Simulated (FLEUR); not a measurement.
## FeCo (Wairauite): magnetism against the volume

How does the volume change the magnetic state of FeCo (Wairauite)?

Method: PBE; all-electron FLAPW, Dirac cores, scalar-relativistic bands, in FLEUR MaX-R8.1.

### Step 1. The structure

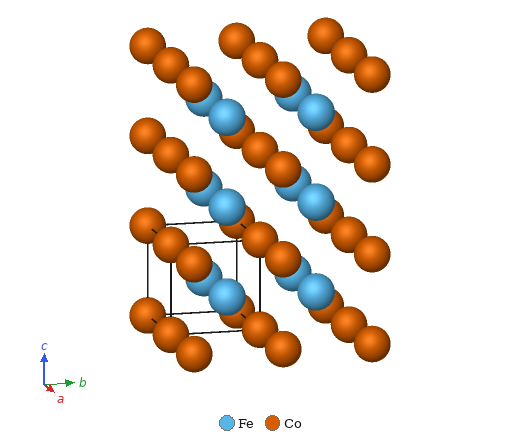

The cell as given, slightly off an axis (iron blue, cobalt orange). 2×2×3 cells are drawn. Some periodic images of atoms are drawn too.

### Step 2. Factor 1, start ferro ++

The scan starts at the cell as given.

All lengths change alike; the factor is that of the volume. Atoms keep their fractional places. Spheres, Kmax and the mesh are the same at all points, the spheres being those of the tightest cell. inpgen writes inp.xml from crystal.txt; cutoffs, mixing, functional, smearing and local orbitals are then set in the file. The k list default-1 (kpts.xml, not shown) is a Γ-centred 10×10×10 mesh; where the ranks do not divide the number of points, some are split in two of half the weight.

Input file inp.xml:

```
<?xml version="1.0" encoding="UTF-8" standalone="no"?>
<fleurInput fleurInputVersion="0.39">
   <comment>
      FeCo
   </comment>
   <calculationSetup>
      <cutoffs Kmax="3.76" Gmax="11.3" GmaxXC="11.3" numbands="0"/>
      <scfLoop itmax="110" minDistance="0.00002" maxIterBroyd="15" imix="Anderson" alpha="0.05" precondParam="0.0" spinf="2.0" sdNocoIR="T"/>
      <coreElectrons ctail="T" frcor="F" kcrel="0" coretail_lmax="0"/>
      <xcFunctional name="pbe" relativisticCorrections="F"/>
      <magnetism jspins="2"/>
      <soc l_soc="F" theta="0.0" phi="0.0" spav="F"/>
      <expertModes spex="0" secvar="F"/>
      <geometryOptimization l_f="F" forcealpha="1.0" forcemix="BFGS" epsdisp="0.00001" epsforce="0.00001"/>
      <ldaU l_linMix="F" mixParam="0.05" spinf="1.0"/>
   </calculationSetup>
   <cell>
      <bzIntegration valenceElectrons="33.0" mode="hist" fermiSmearingEnergy="0.00183747">
         <kPointListSelection listName="default-1"/>
         <xi:include xmlns:xi="http://www.w3.org/2001/XInclude" href="kpts.xml"> </xi:include>
      </bzIntegration>
      <xi:include xmlns:xi="http://www.w3.org/2001/XInclude" href="sym.xml"> </xi:include>
      <bulkLattice scale="1.0">
         <bravaisMatrix>
            <row-1>    5.3989475379821998     0.0000000000000000     0.0000000000000000</row-1>
            <row-2>    0.0000000000000000     5.3989475379821998     0.0000000000000000</row-2>
            <row-3>    0.0000000000000000     0.0000000000000000     5.3989475379821998</row-3>
         </bravaisMatrix>
      </bulkLattice>
   </cell>
   <atomSpecies>
      <species name="Iron (Fe) 2.801" element="Fe" atomicNumber="26">
         <mtSphere radius="2.18" gridPoints="721" logIncrement="0.017"/>
         <atomicCutoffs lmax="8" lnonsphr="6"/>
         <electronConfig flipSpins="F">
            <coreConfig>(1s1/2) (2s1/2) (2p1/2) (2p3/2)</coreConfig>
            <valenceConfig>(3s1/2) (3p1/2) (3p3/2) (4s1/2) (3d3/2) (3d5/2)</valenceConfig>
            <stateOccupation state="(3d3/2)" spinUp="1.4005" spinDown="0.9995"/>
            <stateOccupation state="(3d5/2)" spinUp="3.0" spinDown="0.6"/>
         </electronConfig>
         <energyParameters s="4" p="4" d="3" f="4"/>
         <lo type="SCLO" l="0" n="3" eDeriv="0"/>
         <lo type="SCLO" l="1" n="3" eDeriv="0"/>
      </species>
      <species name="Cobalt (Co2.000" element="Co" atomicNumber="27">
         <mtSphere radius="2.18" gridPoints="721" logIncrement="0.017"/>
         <atomicCutoffs lmax="8" lnonsphr="6"/>
         <electronConfig flipSpins="F">
            <coreConfig>(1s1/2) (2s1/2) (2p1/2) (2p3/2)</coreConfig>
            <valenceConfig>(3s1/2) (3p1/2) (3p3/2) (4s1/2) (3d3/2) (3d5/2)</valenceConfig>
            <stateOccupation state="(3d3/2)" spinUp="1.5" spinDown="1.3"/>
            <stateOccupation state="(3d5/2)" spinUp="3.0" spinDown="1.2"/>
         </electronConfig>
         <energyParameters s="4" p="4" d="3" f="4"/>
         <lo type="SCLO" l="0" n="3" eDeriv="0"/>
         <lo type="SCLO" l="1" n="3" eDeriv="0"/>
      </species>
   </atomSpecies>
   <atomGroups>
      <atomGroup species="Iron (Fe) 2.801">
         <relPos label="                   1">1.000/2.000 1.000/2.000 1.000/2.000</relPos>
         <force calculate="T" relaxXYZ="TTT"/>
      </atomGroup>
      <atomGroup species="Cobalt (Co2.000">
         <relPos label="                   2">.0000000000 .0000000000 .0000000000</relPos>
         <force calculate="T" relaxXYZ="TTT"/>
      </atomGroup>
   </atomGroups>
   <output dos="F" band="F" slice="F">
      <bandDOS minEnergy="-.5*Htr" maxEnergy="0.5*Htr" sigma="0.015" storeEVData="T"/>
      <plotting iplot="0" polar="F">
         <plot TwoD="T" vec1="  1.0  0.0  0.0" vec2="  0.0  1.0  0.0" vec3="  0.0  0.0  1.0" zero="  0.0  0.0  0.0" file="plot"/>
      </plotting>
      <moessbauerParams electricFieldGradient="F" isomerShift="F" coreHyperfine="F" valenceHyperfine="F"/>
   </output>
</fleurInput>
```

Input file crystal.txt:

```
FeCo
&input film=F cartesian=F /
2.85700000000  0.00000000000  0.00000000000
0.00000000000  2.85700000000  0.00000000000
0.00000000000  0.00000000000  2.85700000000
1.8897261246
1.0 1.0 1.0

2
26 0.50000000000  0.50000000000  0.50000000000 : 2.801
27 0.00000000000  0.00000000000  0.00000000000 : 2.000

&kpt div1=10 div2=10 div3=10 gamma=T /
```

Started as:

```
OMP_NUM_THREADS=1 inpgen -f crystal.txt > inpgen.log  # inp.xml is then edited as shown
OMP_NUM_THREADS=1 mpirun -n 4 fleur_MPI > fleur.log
```

Output:

```text
Welcome to FLEUR        (www.flapw.de)
      MaX-Release 8.1          (www.max-centre.eu)

 ========== k-point set info ==========
 Selected k-point list: default-1
 k-point list type: mesh
 10 x 10 x 10
 Number of k points: 56

 ------------Calculation Setup---------------------------
 Number of MPI-tasks      :            4
 Number of PE/node        :            4
 Number of OMP-threads    :            1
 k-points in parallel     :            4
 pe's per k-point         :            1
 No of k-point loops      :           14
 Eigenvalue solver        :       lapack
 Number of basis functions:          162
 Approximate size of matrices (H+S) per k-point:         0.000 GB
 --------------------------------------------------------
 Iteration:     1   Distance:      16.01670808 me/bohr^3
 Iteration:     2   Distance:      11.88698925 me/bohr^3
 Iteration:     3   Distance:      11.14950614 me/bohr^3
 Iteration:     4   Distance:       8.19522996 me/bohr^3
 Iteration:     5   Distance:       5.67617233 me/bohr^3
 Iteration:     6   Distance:       1.41099570 me/bohr^3
 Iteration:     7   Distance:       1.41212958 me/bohr^3
 Iteration:     8   Distance:       0.32830744 me/bohr^3
 Iteration:     9   Distance:       0.36352385 me/bohr^3
 Iteration:    10   Distance:       0.07149690 me/bohr^3
 Iteration:    11   Distance:       0.29107981 me/bohr^3
 Iteration:    12   Distance:       0.05446076 me/bohr^3
 Iteration:    13   Distance:       0.04517778 me/bohr^3
 Iteration:    14   Distance:       0.00234999 me/bohr^3
 Iteration:    15   Distance:       0.00309936 me/bohr^3
 Iteration:    16   Distance:       0.00289573 me/bohr^3
 Iteration:    17   Distance:       0.00274150 me/bohr^3
 Iteration:    18   Distance:       0.00097612 me/bohr^3
 Iteration:    19   Distance:       0.00016414 me/bohr^3
 Iteration:    20   Distance:       0.00005561 me/bohr^3
 Iteration:    21   Distance:       0.00001947 me/bohr^3

 ********************************************************************
 Run finished successfully
 Stop message:
   all done
 ********************************************************************

--- out.xml (last complete iteration) ---
<iteration numberForCurrentRun="   21" overallNumber="   21">
         [... left out ...]
         <bandgap value="0.0011999127" units="eV"/>
         <sumValenceSingleParticleEnergies value="-27.7144999923" units="Htr"/>
         <FermiEnergy value="0.3703613047" units="Htr"/>
         <valenceDensity>
            <mtCharges spin="1">
               <mtCharge atomType="1" total="8.6774838" s="1.1635877" p="3.1336692" d="4.3685984" f="0.0090908"/>
               <mtCharge atomType="2" total="8.7665479" s="1.1762085" p="3.1440566" d="4.4341915" f="0.0093809"/>
            </mtCharges>
            <mtCharges spin="2">
               <mtCharge atomType="1" total="5.8312788" s="1.1558533" p="3.1548730" d="1.5099712" f="0.0088558"/>
               <mtCharge atomType="2" total="6.9380440" s="1.1810107" p="3.1762573" d="2.5728184" f="0.0066024"/>
            </mtCharges>
            <spinDependentCharge spin="1" total="18.7802027" interstitial="1.3361709" mtSpheres="17.4440317"/>
            <spinDependentCharge spin="2" total="14.2197973" interstitial="1.4504745" mtSpheres="12.7693229"/>
            <totalCharge value="33.0000000000"/>
         </valenceDensity>
         [... left out ...]
         <magneticMomentsInMTSpheres units="muBohr">
            <globalMagMoment atomType="1" vec="0.00000   0.00000   2.84620"/>
            <localMagMoment atomType="1" vec="0.00000   0.00000   2.84620"/>
            <globalMagMoment atomType="2" vec="0.00000   0.00000   1.82850"/>
            <localMagMoment atomType="2" vec="0.00000   0.00000   1.82850"/>
         </magneticMomentsInMTSpheres>
         [... left out ...]
         <totalEnergy value="    -2666.2825145249" units="Htr">
            <sumOfEigenvalues value="    -1537.6295452856">
               <coreElectrons value="-1509.9150452933"/>
               <valenceElectrons value="-27.7144999923"/>
            </sumOfEigenvalues>
            <densityCoulombPotentialIntegral value="-4091.8329821978"/>
            <densityEffectivePotentialIntegral value="-4241.9891985398"/>
            <chargeDenXCDenIntegral value="-115.6552841505"/>
            <FockExchangeEnergyValence value="0.0000000000"/>
            <FockExchangeEnergyCore value="0.0000000000"/>
         [... left out ...]
            <tkbTimesEntropy value="0.0004080063"/>
            <freeEnergy value="-2666.2829225312"/>
            <extrapolationTo0K value="-2666.2827185281"/>
         </totalEnergy>
         <densityConvergence units="me/bohr^3">
            <chargeDensity spin="1" distance="0.0000084804"/>
            <chargeDensity spin="2" distance="0.0000124740"/>
            <overallChargeDensity distance="0.0000194726"/>
            <spinDensity distance="0.0000087095"/>
         </densityConvergence>
      </iteration>
```

Run time: 9.2 s. Hardware: 4 MPI ranks of Arm Neoverse V2, shared host; peak memory 0.2 GiB.

Spin moment in the muffin-tin sphere by atom:

```
atom  spin moment in the muffin-tin sphere (μB)
 Fe1                                       2.85
 Co2                                       1.83
```

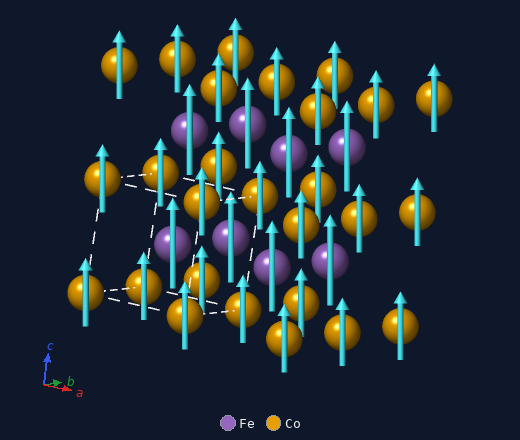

Spin moment in the muffin-tin sphere as arrows, the longest 2.85 μB. Up and down stand for the sign. Arrows give size and sign along the axis of quantisation, drawn up and down the page. 2×2×2 cells are drawn. Some periodic images of atoms are drawn too.

Read from the output:

```
free energy                                                       : -72553.2544 eV
program's band gap on this mesh (in a metal only a level spacing) : 0.001200 eV
magnetization                                                     : 4.560 μB
final state                                                       : ferromagnetic
```

After 21 cycles the largest moment stands at 2.85 μB.

### Step 3. Factor 1, start antiferro q=(0,1/2,1/2) +-+-

The k list default-1 (kpts.xml, not shown) is a Γ-centred 10×5×10 mesh.

Changes to inp.xml since step 2:

```diff
@@ -17,3 +17,3 @@
    <cell>
-      <bzIntegration valenceElectrons="33.0" mode="hist" fermiSmearingEnergy="0.00183747">
+      <bzIntegration valenceElectrons="66.0" mode="hist" fermiSmearingEnergy="0.00183747">
          <kPointListSelection listName="default-1"/>
@@ -25,4 +25,4 @@
             <row-1>    5.3989475379821998     0.0000000000000000     0.0000000000000000</row-1>
-            <row-2>    0.0000000000000000     5.3989475379821998     0.0000000000000000</row-2>
-            <row-3>    0.0000000000000000     0.0000000000000000     5.3989475379821998</row-3>
+            <row-2>    0.0000000000000000    10.7978950759643997     0.0000000000000000</row-2>
+            <row-3>    0.0000000000000000     5.3989475379821998     5.3989475379821998</row-3>
          </bravaisMatrix>
@@ -39,2 +39,15 @@
             <stateOccupation state="(3d5/2)" spinUp="3.0" spinDown="0.6"/>
+         </electronConfig>
+         <energyParameters s="4" p="4" d="3" f="4"/>
+         <lo type="SCLO" l="0" n="3" eDeriv="0"/>
+         <lo type="SCLO" l="1" n="3" eDeriv="0"/>
+      </species>
+      <species name="Iron (Fe) -2.801" element="Fe" atomicNumber="26">
+         <mtSphere radius="2.18" gridPoints="721" logIncrement="0.017"/>
+         <atomicCutoffs lmax="8" lnonsphr="6"/>
+         <electronConfig flipSpins="F">
+            <coreConfig>(1s1/2) (2s1/2) (2p1/2) (2p3/2)</coreConfig>
+            <valenceConfig>(3s1/2) (3p1/2) (3p3/2) (4s1/2) (3d3/2) (3d5/2)</valenceConfig>
+            <stateOccupation state="(3d3/2)" spinUp="0.9995" spinDown="1.4005"/>
+            <stateOccupation state="(3d5/2)" spinUp="0.6" spinDown="3.0"/>
          </electronConfig>
@@ -57,2 +70,15 @@
       </species>
+      <species name="Cobalt (Co-2.000" element="Co" atomicNumber="27">
+         <mtSphere radius="2.18" gridPoints="721" logIncrement="0.017"/>
+         <atomicCutoffs lmax="8" lnonsphr="6"/>
+         <electronConfig flipSpins="F">
+            <coreConfig>(1s1/2) (2s1/2) (2p1/2) (2p3/2)</coreConfig>
+            <valenceConfig>(3s1/2) (3p1/2) (3p3/2) (4s1/2) (3d3/2) (3d5/2)</valenceConfig>
+            <stateOccupation state="(3d3/2)" spinUp="1.3" spinDown="1.5"/>
+            <stateOccupation state="(3d5/2)" spinUp="1.2" spinDown="3.0"/>
+         </electronConfig>
+         <energyParameters s="4" p="4" d="3" f="4"/>
+         <lo type="SCLO" l="0" n="3" eDeriv="0"/>
+         <lo type="SCLO" l="1" n="3" eDeriv="0"/>
+      </species>
    </atomSpecies>
@@ -60,3 +86,7 @@
       <atomGroup species="Iron (Fe) 2.801">
-         <relPos label="                   1">1.000/2.000 1.000/2.000 1.000/2.000</relPos>
+         <relPos label="                   1">1.000/2.000 .0000000000 1.000/2.000</relPos>
+         <force calculate="T" relaxXYZ="TTT"/>
+      </atomGroup>
+      <atomGroup species="Iron (Fe) -2.801">
+         <relPos label="                   2">1.000/2.000 1.000/2.000 1.000/2.000</relPos>
          <force calculate="T" relaxXYZ="TTT"/>
@@ -64,3 +94,7 @@
       <atomGroup species="Cobalt (Co2.000">
-         <relPos label="                   2">.0000000000 .0000000000 .0000000000</relPos>
+         <relPos label="                   3">.0000000000 .0000000000 .0000000000</relPos>
+         <force calculate="T" relaxXYZ="TTT"/>
+      </atomGroup>
+      <atomGroup species="Cobalt (Co-2.000">
+         <relPos label="                   4">.0000000000 1.000/2.000 .0000000000</relPos>
          <force calculate="T" relaxXYZ="TTT"/>
```

Input file crystal.txt:

```
FeCo
&input film=F cartesian=F /
2.85700000000  0.00000000000  0.00000000000
0.00000000000  5.71400000000  0.00000000000
0.00000000000  2.85700000000  2.85700000000
1.8897261246
1.0 1.0 1.0

4
26 0.50000000000  0.00000000000  0.50000000000 : 2.801
26 0.50000000000  0.50000000000  0.50000000000 : -2.801
27 0.00000000000  0.00000000000  0.00000000000 : 2.000
27 0.00000000000  0.50000000000  0.00000000000 : -2.000

&kpt div1=10 div2=5 div3=10 gamma=T /
```

Output:

```text
[banner, memory and clock lines left out]
Welcome to FLEUR        (www.flapw.de)
      MaX-Release 8.1          (www.max-centre.eu)

 ========== k-point set info ==========
 Selected k-point list: default-1
 k-point list type: mesh
 10 x 5 x 10
 Number of k points: 156

 [... set-up left out ...]
 Iteration:     1   Distance:      21.37967419 me/bohr^3
 Iteration:     2   Distance:      13.24067381 me/bohr^3
 Iteration:     3   Distance:      13.37588268 me/bohr^3
 Iteration:     4   Distance:      10.16056789 me/bohr^3
 Iteration:     5   Distance:      10.45110246 me/bohr^3
 Iteration:     6   Distance:       3.76443592 me/bohr^3
 Iteration:     7   Distance:       3.77208648 me/bohr^3
 Iteration:     8   Distance:       2.71336819 me/bohr^3
[... lines left out ...]
[... 23 iterations left out ...]
[... lines left out ...]
 Iteration:    38   Distance:       0.00015488 me/bohr^3
 Iteration:    39   Distance:       0.00015479 me/bohr^3
 Iteration:    40   Distance:       0.00011077 me/bohr^3
 Iteration:    41   Distance:       0.00005008 me/bohr^3
 Iteration:    42   Distance:       0.00002378 me/bohr^3
 Iteration:    43   Distance:       0.00001415 me/bohr^3

 ********************************************************************
 Run finished successfully
 Stop message:
   all done
 ********************************************************************

--- out.xml (last complete iteration) ---
<iteration numberForCurrentRun="   43" overallNumber="   43">
         [... left out ...]
         <bandgap value="0.0000000144" units="eV"/>
         <sumValenceSingleParticleEnergies value="-55.2895408372" units="Htr"/>
         <FermiEnergy value="0.3612001610" units="Htr"/>
         [... left out ...]
         <magneticMomentsInMTSpheres units="muBohr">
            <globalMagMoment atomType="1" vec="0.00000   0.00000   2.73625"/>
            <globalMagMoment atomType="2" vec="0.00000   0.00000  -2.73625"/>
            <globalMagMoment atomType="3" vec="0.00000   0.00000   0.76112"/>
            <globalMagMoment atomType="4" vec="0.00000   0.00000  -0.76112"/>
         </magneticMomentsInMTSpheres>
         [... left out ...]
         <totalEnergy value="    -5332.5214266350" units="Htr">
            <sumOfEigenvalues value="    -3075.1532425455">
               <coreElectrons value="-3019.8637017083"/>
               <valenceElectrons value="-55.2895408372"/>
            </sumOfEigenvalues>
         [... left out ...]
            <freeEnergy value="-5332.5231382590"/>
            <extrapolationTo0K value="-5332.5222824470"/>
         </totalEnergy>
         <densityConvergence units="me/bohr^3">
            <chargeDensity spin="1" distance="0.0000098638"/>
            <chargeDensity spin="2" distance="0.0000098440"/>
            <overallChargeDensity distance="0.0000137148"/>
            <spinDensity distance="0.0000141528"/>
         </densityConvergence>
      </iteration>
```

The job ended after 3 min (4 MPI ranks; peak memory 0.37 GiB).

Spin moment in the muffin-tin sphere by atom:

```
atom  spin moment in the muffin-tin sphere (μB)
 Fe1                                       2.74
 Fe2                                      -2.74
 Co3                                       0.76
 Co4                                      -0.76
```

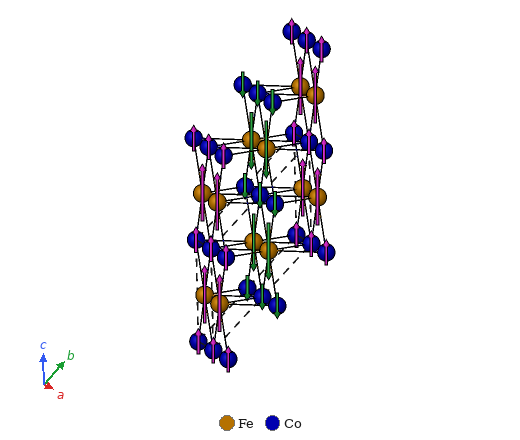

Spin moment in the muffin-tin sphere as arrows, the longest 2.74 μB. Up and down stand for the sign. Arrows give size and sign along the axis of quantisation, drawn up and down the page. Each arrow also spans its atom, so small moments look longer than they are. The two directions have two colours. 2×1×2 cells are drawn. Some periodic images of atoms are drawn too.

Numbers from this step:

```
free energy                                                       : -145105.3468 eV
program's band gap on this mesh (in a metal only a level spacing) : 1.44e-8 eV
magnetization                                                     : 0 μB
final state                                                       : antiferromagnetic
```

After 43 cycles the largest moment stands at 2.74 μB.

[end of part 1 of 3]

[Logs and program files are shortened in this print: banners, set-up blocks, solver, clock and traceback lines can be left out without a mark of their own.]

[Logs are printed without paths, hosts, clocks, repeated set-up lines and the standing remarks that a program may print on its own settings, such as how far it seeks lower states.]

[Hosts, paths, dates, database ids (printed as entryN), source tags and the programs' standing remarks are cut or masked in the printed files.]

[Where a cell is said to come from a database of computed structures, the database is the Materials Project.]
